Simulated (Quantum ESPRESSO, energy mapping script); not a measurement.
# MnO (Manganosite): energy mapping under PBE+U (2 eV), QE, GBRV

Wanted: the magnetic order of MnO (Manganosite), its couplings and an estimate of its ordering temperature, by PBE+U (2 eV), QE, GBRV.

Method: PBE with U = 2 eV on Mn d, ortho-atomic projectors; plane waves, U on orthogonalised atomic orbitals unless named otherwise, collinear spin, no spin–orbit coupling, in Quantum ESPRESSO 7.5.

**What experiment says.**

For MnO, rock salt (powder), “Magnetic structure determination from the magnetic pair distribution function (mPDF): ground state of MnO” (2014, arxiv:1410.6377) quotes earlier work: ordering temperature (Neel temperature) 118 K [literature value from earlier neutron diffraction studies, not measured on this sample].

This is a report of a sequence of runs, with most program output left out.

## (1) Set-up

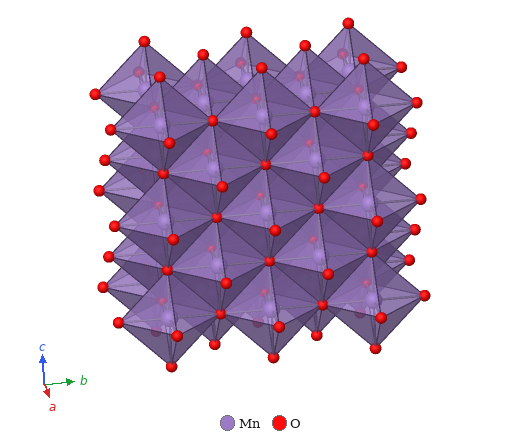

Start, viewed slightly off an axis; manganese light purple, oxygen red. 1×2×2 cells are drawn. This picture shows the conventional cell, with its axes. Some periodic images of atoms are drawn too.

A Hubbard U penalises fractional filling of the shell. It raises the cost of virtual hops to the neighbours, so couplings that rest on such hops usually weaken. These runs use Quantum ESPRESSO.

## (2) Run 1 (parallel; cell A, 4 atoms)

Each cell gets its own parallel run on the same mesh, so that most of the mesh error cancels in the differences.

The potential files are GBRV's for PBE; pw.x takes the functional from them.

Input file pw.in:

```
&control
  calculation = 'scf'
  prefix = 'pw'
  outdir = './tmp/'
  pseudo_dir = './pseudo/'
  verbosity = 'low'
/
&system
  ibrav = 0
  nat = 4
  ntyp = 2
  ecutwfc = 45
  ecutrho = 360
  nbnd = 38
  occupations = 'smearing'
  smearing = 'fd'
  degauss = 0.00367493
  nspin = 2
  starting_magnetization(1) = 0.3000
/
&electrons
  conv_thr = 1.0e-08
  electron_maxstep = 120
  mixing_beta = 0.3
  mixing_mode = 'plain'
/
ATOMIC_SPECIES
  Mn 54.9380 Mn.upf
  O 15.9990 O.upf
CELL_PARAMETERS angstrom
  0.00000000 -2.22300000 -2.22300000
  0.00000000 2.22300000 -2.22300000
  4.44600000 0.00000000 0.00000000
ATOMIC_POSITIONS crystal
  Mn 0.50000000 0.50000000 0.50000000
  Mn 0.00000000 0.00000000 0.00000000
  O 0.50000000 0.50000000 0.00000000
  O 0.00000000 0.00000000 0.50000000
K_POINTS automatic
  9 9 7 0 0 0
HUBBARD {ortho-atomic}
U Mn-3d 2
```

Run with:

```console
$ OMP_NUM_THREADS=1 mpirun -n 8 pw.x -nk 8 -in pw.in > pw.out
```

Run time: 12 s. Hardware: 8 MPI ranks of Arm Neoverse V2, shared host; peak memory 0.77 GiB.

Spin moment in the sphere by atom:

```tsv
atom	spin moment in the sphere (μB)
Mn1	4.25
Mn2	4.25
O3	0.23
O4	0.23
```

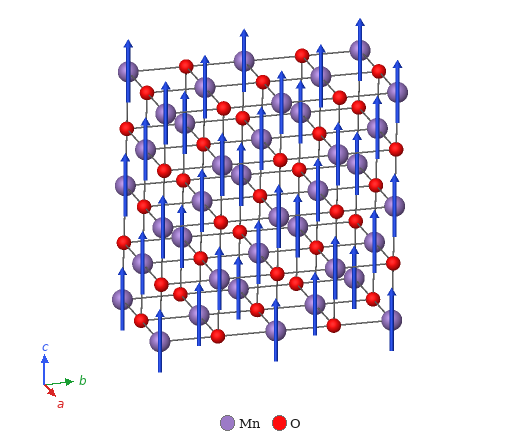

Spin moment in the sphere as arrows, the longest 4.25 μB. Up and down stand for the sign. Arrows give size and sign along the axis of quantisation, drawn up and down the page. 1×2×2 conventional cells are drawn. Some periodic images of atoms are drawn too.

The run ends ferromagnetic.

## (3) Run 2 (compensated +−; cell A, 4 atoms)

This order reverses 8 of the 12 neighbours at 3.14 Å, 0 of the 6 neighbours at 4.45 Å and 16 of the 24 neighbours at 5.45 Å, counted for an average magnetic atom.

Edit pw.in of step 2 so:

```diff
@@ -10,6 +10,6 @@
   nat = 4
-  ntyp = 2
+  ntyp = 3
   ecutwfc = 45
   ecutrho = 360
-  nbnd = 38
+  nbnd = 33
   occupations = 'smearing'
@@ -19,2 +19,3 @@
   starting_magnetization(1) = 0.3000
+  starting_magnetization(2) = -0.3000
 /
@@ -27,3 +28,4 @@
 ATOMIC_SPECIES
-  Mn 54.9380 Mn.upf
+  Mn1 54.9380 Mn.upf
+  Mn2 54.9380 Mn.upf
   O 15.9990 O.upf
@@ -34,4 +36,4 @@
 ATOMIC_POSITIONS crystal
-  Mn 0.50000000 0.50000000 0.50000000
-  Mn 0.00000000 0.00000000 0.00000000
+  Mn1 0.50000000 0.50000000 0.50000000
+  Mn2 0.00000000 0.00000000 0.00000000
   O 0.50000000 0.50000000 0.00000000
@@ -41,2 +43,3 @@
 HUBBARD {ortho-atomic}
-U Mn-3d 2
+U Mn1-3d 2
+U Mn2-3d 2
```

It took 11 s on 8 MPI ranks; peak memory 0.77 GiB; 85 s of CPU time.

Spin moment in the sphere by atom:

```tsv
atom	spin moment in the sphere (μB)
Mn1	4.22
Mn2	-4.22
O3	-0.08
O4	0.08
```

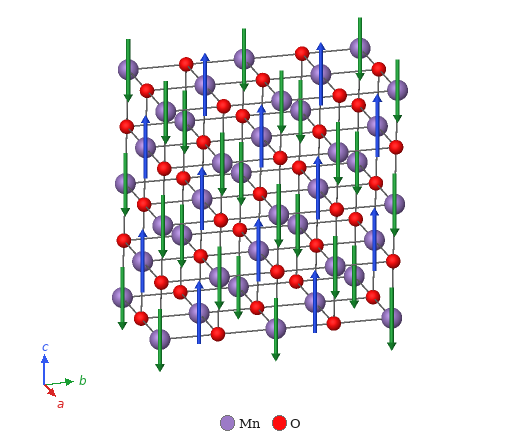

Spin moment in the sphere as arrows, the longest 4.22 μB. Up and down stand for the sign. Arrows give size and sign along the axis of quantisation, drawn up and down the page. The two directions have two colours. 1×2×2 conventional cells are drawn. Some periodic images of atoms are drawn too.

The run ends antiferromagnetic, 75.94 meV a magnetic atom below the parallel order of its cell.

## (4) Parallel start in cell B (4 atoms)

A new cell needs its own zero of energy.

This run holds the same structure in another cell (c 4.446 → 5.445 Å, α 90.0 → 73.2°, β 90.0 → 73.2°, γ 90.0 → 60.0°).

Input file pw.in:

```
&control
  calculation = 'scf'
  prefix = 'pw'
  outdir = './tmp/'
  pseudo_dir = './pseudo/'
  verbosity = 'low'
/
&system
  ibrav = 0
  nat = 4
  ntyp = 2
  ecutwfc = 45
  ecutrho = 360
  nbnd = 38
  occupations = 'smearing'
  smearing = 'fd'
  degauss = 0.00367493
  nspin = 2
  starting_magnetization(1) = 0.3000
/
&electrons
  conv_thr = 1.0e-08
  electron_maxstep = 120
  mixing_beta = 0.3
  mixing_mode = 'plain'
/
ATOMIC_SPECIES
  Mn 54.9380 Mn.upf
  O 15.9990 O.upf
CELL_PARAMETERS angstrom
  0.00000000 -2.22300000 -2.22300000
  -2.22300000 0.00000000 -2.22300000
  2.22300000 2.22300000 -4.44600000
ATOMIC_POSITIONS crystal
  Mn 0.50000000 0.50000000 0.50000000
  Mn 0.00000000 0.00000000 0.00000000
  O 0.75000000 0.75000000 0.75000000
  O 0.25000000 0.25000000 0.25000000
K_POINTS automatic
  11 11 11 0 0 0
HUBBARD {ortho-atomic}
U Mn-3d 2
```

Run time: 30 s. Hardware: 8 MPI ranks; peak memory 0.99 GiB.

The run ends ferromagnetic. For each magnetic atom its energy differs from the parallel run of the first cell by -0.02 meV, an error that one common reference would have brought in.

## (5) Compensated +− start in cell B (4 atoms)

This order reverses 6 of the 12 neighbours at 3.14 Å, 6 of the 6 neighbours at 4.45 Å and 12 of the 24 neighbours at 5.45 Å, counted for an average magnetic atom.

Edit pw.in of step 4 so:

```diff
@@ -10,6 +10,6 @@
   nat = 4
-  ntyp = 2
+  ntyp = 3
   ecutwfc = 45
   ecutrho = 360
-  nbnd = 38
+  nbnd = 33
   occupations = 'smearing'
@@ -19,2 +19,3 @@
   starting_magnetization(1) = 0.3000
+  starting_magnetization(2) = -0.3000
 /
@@ -27,3 +28,4 @@
 ATOMIC_SPECIES
-  Mn 54.9380 Mn.upf
+  Mn1 54.9380 Mn.upf
+  Mn2 54.9380 Mn.upf
   O 15.9990 O.upf
@@ -34,4 +36,4 @@
 ATOMIC_POSITIONS crystal
-  Mn 0.50000000 0.50000000 0.50000000
-  Mn 0.00000000 0.00000000 0.00000000
+  Mn1 0.50000000 0.50000000 0.50000000
+  Mn2 0.00000000 0.00000000 0.00000000
   O 0.75000000 0.75000000 0.75000000
@@ -41,2 +43,3 @@
 HUBBARD {ortho-atomic}
-U Mn-3d 2
+U Mn1-3d 2
+U Mn2-3d 2
```

Run time: 24 s. Hardware: 8 MPI ranks; peak memory 0.97 GiB.

The run ends antiferromagnetic, 114.95 meV a magnetic atom below the parallel order of its cell.

## (6) Order 5: parallel, cell C of 6 atoms

Input file pw.in:

```
&control
  calculation = 'scf'
  prefix = 'pw'
  outdir = './tmp/'
  pseudo_dir = './pseudo/'
  verbosity = 'low'
/
&system
  ibrav = 0
  nat = 6
  ntyp = 2
  ecutwfc = 45
  ecutrho = 360
  nbnd = 54
  occupations = 'smearing'
  smearing = 'fd'
  degauss = 0.00367493
  nspin = 2
  starting_magnetization(1) = 0.3000
/
&electrons
  conv_thr = 1.5e-08
  electron_maxstep = 120
  mixing_beta = 0.3
  mixing_mode = 'plain'
/
ATOMIC_SPECIES
  Mn 54.9380 Mn.upf
  O 15.9990 O.upf
CELL_PARAMETERS angstrom
  0.00000000 2.22300000 2.22300000
  -2.22300000 0.00000000 -2.22300000
  -4.44600000 -4.44600000 4.44600000
ATOMIC_POSITIONS crystal
  Mn 0.00000000 0.00000000 0.00000000
  Mn 0.33333333 0.66666667 0.66666667
  Mn 0.66666667 0.33333333 0.33333333
  O 0.66666667 0.33333333 0.83333333
  O 0.00000000 0.00000000 0.50000000
  O 0.33333333 0.66666667 0.16666667
K_POINTS automatic
  11 11 4 0 0 0
HUBBARD {ortho-atomic}
U Mn-3d 2
```

The job ended after 30 s (8 MPI ranks; peak memory 1.1 GiB; 4 min of CPU time).

The run ends ferromagnetic. For each magnetic atom its energy differs from the parallel run of the first cell by 0.00 meV, an error that one common reference would have brought in.

## (7) Run 6 (uncompensated ++−; cell C, 6 atoms)

This order reverses 4 of the 12 neighbours at 3.14 Å, 4 of the 6 neighbours at 4.45 Å and 12 of the 24 neighbours at 5.45 Å, counted for an average magnetic atom.

Edit pw.in of step 6 so:

```diff
@@ -10,6 +10,6 @@
   nat = 6
-  ntyp = 2
+  ntyp = 3
   ecutwfc = 45
   ecutrho = 360
-  nbnd = 54
+  nbnd = 49
   occupations = 'smearing'
@@ -19,2 +19,3 @@
   starting_magnetization(1) = 0.3000
+  starting_magnetization(2) = -0.3000
 /
@@ -27,3 +28,4 @@
 ATOMIC_SPECIES
-  Mn 54.9380 Mn.upf
+  Mn1 54.9380 Mn.upf
+  Mn2 54.9380 Mn.upf
   O 15.9990 O.upf
@@ -34,5 +36,5 @@
 ATOMIC_POSITIONS crystal
-  Mn 0.00000000 0.00000000 0.00000000
-  Mn 0.33333333 0.66666667 0.66666667
-  Mn 0.66666667 0.33333333 0.33333333
+  Mn1 0.00000000 0.00000000 0.00000000
+  Mn1 0.33333333 0.66666667 0.66666667
+  Mn2 0.66666667 0.33333333 0.33333333
   O 0.66666667 0.33333333 0.83333333
@@ -43,2 +45,3 @@
 HUBBARD {ortho-atomic}
-U Mn-3d 2
+U Mn1-3d 2
+U Mn2-3d 2
```

Elapsed: 37 s, on 8 MPI ranks; peak memory 1.1 GiB.

The run ends ferrimagnetic, 80.35 meV a magnetic atom below the parallel order of its cell.

## (8) Order 7: parallel, cell D of 6 atoms

The parallel order again, as the reference for this cell.

This run holds the same structure in another cell (b 3.144 → 4.446 Å, c 7.701 → 5.445 Å, α 90.0 → 114.1°, β 90.0 → 106.8°, γ 120.0 → 90.0°).

Input file pw.in:

```
&control
  calculation = 'scf'
  prefix = 'pw'
  outdir = './tmp/'
  pseudo_dir = './pseudo/'
  verbosity = 'low'
/
&system
  ibrav = 0
  nat = 6
  ntyp = 2
  ecutwfc = 45
  ecutrho = 360
  nbnd = 54
  occupations = 'smearing'
  smearing = 'fd'
  degauss = 0.00367493
  nspin = 2
  starting_magnetization(1) = 0.3000
/
&electrons
  conv_thr = 1.5e-08
  electron_maxstep = 120
  mixing_beta = 0.3
  mixing_mode = 'plain'
/
ATOMIC_SPECIES
  Mn 54.9380 Mn.upf
  O 15.9990 O.upf
CELL_PARAMETERS angstrom
  0.00000000 -2.22300000 -2.22300000
  -4.44600000 0.00000000 0.00000000
  2.22300000 4.44600000 -2.22300000
ATOMIC_POSITIONS crystal
  Mn 0.66666667 0.66666667 0.33333333
  Mn 0.33333333 0.33333333 0.66666667
  Mn 0.00000000 0.00000000 0.00000000
  O 0.66666667 0.16666667 0.33333333
  O 0.33333333 0.83333333 0.66666667
  O 0.00000000 0.50000000 0.00000000
K_POINTS automatic
  10 10 10 0 0 0
HUBBARD {ortho-atomic}
U Mn-3d 2
```

The job ended after 91 s (8 MPI ranks; peak memory 1.6 GiB).

The run ends ferromagnetic. For each magnetic atom its energy differs from the parallel run of the first cell by 0.07 meV, an error that one common reference would have brought in.

## (9) Run 8 (uncompensated ++−; cell D, 6 atoms)

This order reverses 6.67 of the 12 neighbours at 3.14 Å, 2.67 of the 6 neighbours at 4.45 Å and 8 of the 24 neighbours at 5.45 Å, counted for an average magnetic atom.

Edit pw.in of step 8 so:

```diff
@@ -10,6 +10,6 @@
   nat = 6
-  ntyp = 2
+  ntyp = 3
   ecutwfc = 45
   ecutrho = 360
-  nbnd = 54
+  nbnd = 49
   occupations = 'smearing'
@@ -19,2 +19,3 @@
   starting_magnetization(1) = 0.3000
+  starting_magnetization(2) = -0.3000
 /
@@ -27,3 +28,4 @@
 ATOMIC_SPECIES
-  Mn 54.9380 Mn.upf
+  Mn1 54.9380 Mn.upf
+  Mn2 54.9380 Mn.upf
   O 15.9990 O.upf
@@ -34,5 +36,5 @@
 ATOMIC_POSITIONS crystal
-  Mn 0.66666667 0.66666667 0.33333333
-  Mn 0.33333333 0.33333333 0.66666667
-  Mn 0.00000000 0.00000000 0.00000000
+  Mn1 0.66666667 0.66666667 0.33333333
+  Mn1 0.33333333 0.33333333 0.66666667
+  Mn2 0.00000000 0.00000000 0.00000000
   O 0.66666667 0.16666667 0.33333333
@@ -43,2 +45,3 @@
 HUBBARD {ortho-atomic}
-U Mn-3d 2
+U Mn1-3d 2
+U Mn2-3d 2
```

The job ended after 77 s (8 MPI ranks; peak memory 1.6 GiB; 10 min of CPU time).

The run ends ferrimagnetic, 92.99 meV a magnetic atom below the parallel order of its cell.

## (10) Order 9: parallel, cell E of 6 atoms

This run holds the same structure in another cell (b 4.446 → 3.144 Å, c 5.445 → 7.030 Å, α 114.1 → 102.9°, β 106.8 → 102.9°).

Input file pw.in:

```
&control
  calculation = 'scf'
  prefix = 'pw'
  outdir = './tmp/'
  pseudo_dir = './pseudo/'
  verbosity = 'low'
/
&system
  ibrav = 0
  nat = 6
  ntyp = 2
  ecutwfc = 45
  ecutrho = 360
  nbnd = 54
  occupations = 'smearing'
  smearing = 'fd'
  degauss = 0.00367493
  nspin = 2
  starting_magnetization(1) = 0.3000
/
&electrons
  conv_thr = 1.5e-08
  electron_maxstep = 120
  mixing_beta = 0.3
  mixing_mode = 'plain'
/
ATOMIC_SPECIES
  Mn 54.9380 Mn.upf
  O 15.9990 O.upf
CELL_PARAMETERS angstrom
  0.00000000 2.22300000 2.22300000
  0.00000000 2.22300000 -2.22300000
  -6.66900000 -2.22300000 0.00000000
ATOMIC_POSITIONS crystal
  Mn 0.00000000 0.00000000 0.00000000
  Mn 0.33333333 0.33333333 0.66666667
  Mn 0.66666667 0.66666667 0.33333333
  O 0.83333333 0.83333333 0.66666667
  O 0.16666667 0.16666667 0.33333333
  O 0.50000000 0.50000000 0.00000000
K_POINTS automatic
  10 10 10 0 0 0
HUBBARD {ortho-atomic}
U Mn-3d 2
```

Run time: 51 s. Hardware: 8 MPI ranks; peak memory 1.3 GiB.

The run ends ferromagnetic. For each magnetic atom its energy differs from the parallel run of the first cell by -0.03 meV, an error that one common reference would have brought in.

## (11) Order 10: uncompensated ++−, cell E of 6 atoms

This order reverses 5.33 of the 12 neighbours at 3.14 Å, 1.33 of the 6 neighbours at 4.45 Å and 16 of the 24 neighbours at 5.45 Å, counted for an average magnetic atom.

Edit pw.in of step 10 so:

```diff
@@ -10,6 +10,6 @@
   nat = 6
-  ntyp = 2
+  ntyp = 3
   ecutwfc = 45
   ecutrho = 360
-  nbnd = 54
+  nbnd = 49
   occupations = 'smearing'
@@ -19,2 +19,3 @@
   starting_magnetization(1) = 0.3000
+  starting_magnetization(2) = -0.3000
 /
@@ -27,3 +28,4 @@
 ATOMIC_SPECIES
-  Mn 54.9380 Mn.upf
+  Mn1 54.9380 Mn.upf
+  Mn2 54.9380 Mn.upf
   O 15.9990 O.upf
@@ -34,5 +36,5 @@
 ATOMIC_POSITIONS crystal
-  Mn 0.00000000 0.00000000 0.00000000
-  Mn 0.33333333 0.33333333 0.66666667
-  Mn 0.66666667 0.66666667 0.33333333
+  Mn1 0.00000000 0.00000000 0.00000000
+  Mn1 0.33333333 0.33333333 0.66666667
+  Mn2 0.66666667 0.66666667 0.33333333
   O 0.83333333 0.83333333 0.66666667
@@ -43,2 +45,3 @@
 HUBBARD {ortho-atomic}
-U Mn-3d 2
+U Mn1-3d 2
+U Mn2-3d 2
```

It took 54 s on 8 MPI ranks; peak memory 1.2 GiB.

The run ends ferrimagnetic, 66.38 meV a magnetic atom below the parallel order of its cell.

## (12) From energies to couplings

Each energy difference is a sum of couplings weighted by the pairs that the order reverses. A few near shells are fitted to the differences by least squares. Energies are those extrapolated to zero occupation width, not the free energies F.

The orders side by side; each is measured from the parallel order in the same cell and on the same mesh:

```tsv
order	atoms	energy (meV a magnetic atom)	moments (μB)	moments kept as typed	opposed neighbours at 3.14, 4.45, 5.45 Å
parallel in cell A	4	0.00	4.25	yes	0, 0, 0
compensated +− in cell A	4	-75.94	4.22	yes	8, 0, 16
parallel in cell B	4	0.00	4.25	yes	0, 0, 0
compensated +− in cell B	4	-114.95	4.18	yes	6, 6, 12
parallel in cell C	6	0.00	4.25	yes	0, 0, 0
uncompensated ++− in cell C	6	-80.35	4.18 to 4.21	yes	4, 4, 12
parallel in cell D	6	0.00	4.25	yes	0, 0, 0
uncompensated ++− in cell D	6	-92.99	4.18 to 4.22	yes	6.67, 2.67, 8
parallel in cell E	6	0.00	4.25	yes	0, 0, 0
uncompensated ++− in cell E	6	-66.38	4.20 to 4.23	yes	5.33, 1.33, 16
```

The Heisenberg fit (each pair counts twice, positive J is ferromagnetic):

```tsv
pair	distance (Å)	neighbours	J (meV)
Mn–Mn	3.14	12	-4.69
Mn–Mn	4.45	6	-4.89
Mn–Mn	5.45	24	-0.0212
Mn–Mn	6.29	12	-0.309
```

These orders cannot tell some unfitted shells from fitted ones: the value at 3.14 Å holds J(3.14) + 4 J(8.32); other unfitted shells add to the values wholly or in part.

Adding the shell at 7.03 Å gives -4.6, -4.8, -0.0072, -0.33 and -0.065 meV and a mean-field temperature of 194 K, an exact solve that tests nothing.

Limits of this fit: some orders are gapless and others have a gap.

In mean field these couplings order at 198 K, at q = (0.50, 0.50, 0.50) in fractions of the conventional cell's reciprocal vectors, and give a Curie–Weiss temperature of -694 K.

## (13) Ordering temperature by Monte Carlo

Mean field ignores fluctuations and overstates the ordering temperature, so the model is also sampled. The heat capacity peaks where order sets in.

Classical unit spins with these couplings on 8×8×4 copies of a cell that holds the lowest order (512 spins), heat-bath sweeps, cooled from random directions, 831 sweeps to settle and 2493 measured at each temperature, averaged over 8 runs.

```tsv
T (K)	order along the lowest pattern	net moment	heat capacity (k_B a spin)
23.8	0.34	0.01	1.05
40.6	0.33	0.01	1.07
66.0	0.40	0.01	1.27
82.8	0.33	0.01	1.57
99.7	0.26	0.01	1.92
125	0.14	0.02	0.97
142	0.11	0.02	0.62
159	0.09	0.02	0.46
176	0.08	0.02	0.39
201	0.07	0.02	0.30
218	0.07	0.02	0.28
```

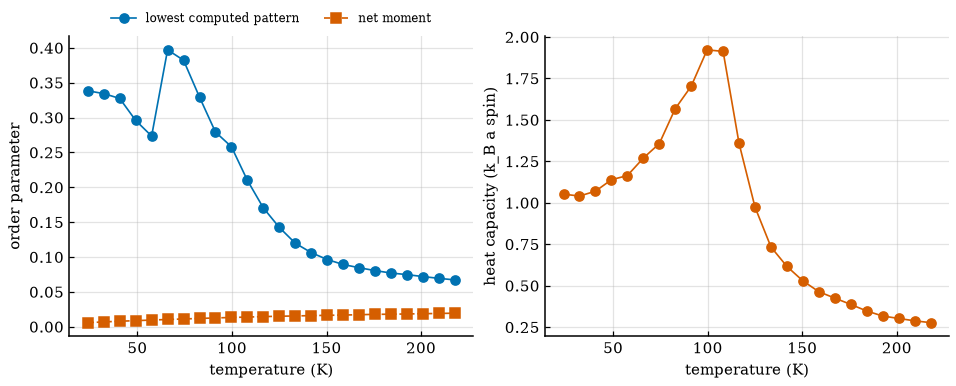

Order parameter and heat capacity against temperature.

The smoothed heat capacity peaks at 101 K. The order column follows one pattern alone; equivalent domains or another pattern share the rest.

## (14) Beside the first set of runs

The first set of orders, under PBE+U (4 eV), QE, GBRV, took 56 min of CPU time summed over its finished orders (seed run apart), these 56 min.

```tsv
quantity	this set	first set
J at 3.14 Å, meV	-4.69	-3.61
J at 4.45 Å, meV	-4.89	-2.79
J at 5.45 Å, meV	-0.0212	-0.0176
J at 6.29 Å, meV	-0.309	-0.178
ordering temperature, mean field, K	198	113
heat-capacity peak, Monte Carlo, K	101	43.5
```

The coupling that led in the first set goes from -3.61 to -4.69 meV.

## (15) Results

| Item | Value |
| --- | --- |
| lowest order tried | compensated +− in cell B |
| largest fitted value (a combination of shells), Mn–Mn at 4.45 Å | -4.89 meV |
| ordering temperature, mean field | 198 K |
| heat-capacity peak, Monte Carlo | 101 K |

In words: Of the orders tried, MnO (Manganosite) prefers the order “compensated +− in cell B” under PBE+U (2 eV), QE, GBRV, with 6 of 12 neighbours at 3.14 Å, 6 of 6 neighbours at 4.45 Å and 12 of 24 neighbours at 5.45 Å opposed, and the heat capacity of the fitted model peaks near 101 K (Monte Carlo, classical spins). The coupling at 4.45 Å is 1.8 times that of the first set, at 0.99 times the CPU time. The largest fitted coupling is the Mn–Mn pair at 4.45 Å, antiferromagnetic at -4.9 meV, across a ligand at about 180°. The orders also reverse pairs at 7.03 Å, which are not fitted, so the fitted values hold their part too. With 5 differences for 4 couplings the fit misses by 0.80 meV at most, a small part of the spread. In the fitted orders moments change by up to 1.6 % against the parallel run of the same cell, so their size stays put. The fit is in doubt: some orders are gapless and others have a gap. The couplings are then rough, the small ones most of all. Monte Carlo puts the peak at 0.51 of the mean-field temperature, since mean field leaves out fluctuations. In tests on simple cubic and body-centred models such peaks lay 5 to 6 % under the bulk value. On cooling, the order along the one computed pattern stays at or under 0.40: the model settles in an equivalent domain, a degenerate mixture or another order. The Curie–Weiss temperature is 6.9 times the peak temperature in size, a mark of frustration. The parallel order holds 5 μB a magnetic atom, spin 2.5; the common factor (S+1)/S would raise the classical 101 K to 141 K, a correction that often overshoots. The classical value and the one scaled by (S+1)/S differ by a factor of 1.4, so closeness of either to the measured temperature is partly a matter of convention.

Calculation against experiment:

```
                             quantity  measured  PBE+U (2 eV), QE, GBRV, Monte Carlo  PBE+U (2 eV), QE, GBRV, Monte Carlo × (S+1)/S
ordering temperature (spin model) (K)       118                        101 (-14.7 %)                                  141 (+19.5 %)
```

Measured values from arxiv:1410.6377 (2014).

How well it matches: For the ordering temperature, of the levels listed nearest comes PBE+U (2 eV), QE, GBRV, Monte Carlo (-14.7 %, fair agreement) and farthest PBE+U (2 eV), QE, GBRV, Monte Carlo × (S+1)/S (+19.5 %, fair agreement). A U picked for its result is no test. No cell relaxation is part of this session.

[Logs and program files are shortened in this print: banners, set-up blocks, solver, clock and traceback lines can be left out without a mark of their own.]

[Logs are printed without paths, hosts, clocks, repeated set-up lines and the standing remarks that a program may print on its own settings, such as how far it seeks lower states.]

[Hosts, paths, dates, database ids (printed as entryN), source tags and the programs' standing remarks are cut or masked in the printed files.]

[Where a cell is said to come from a database of computed structures, the database is the Materials Project.]
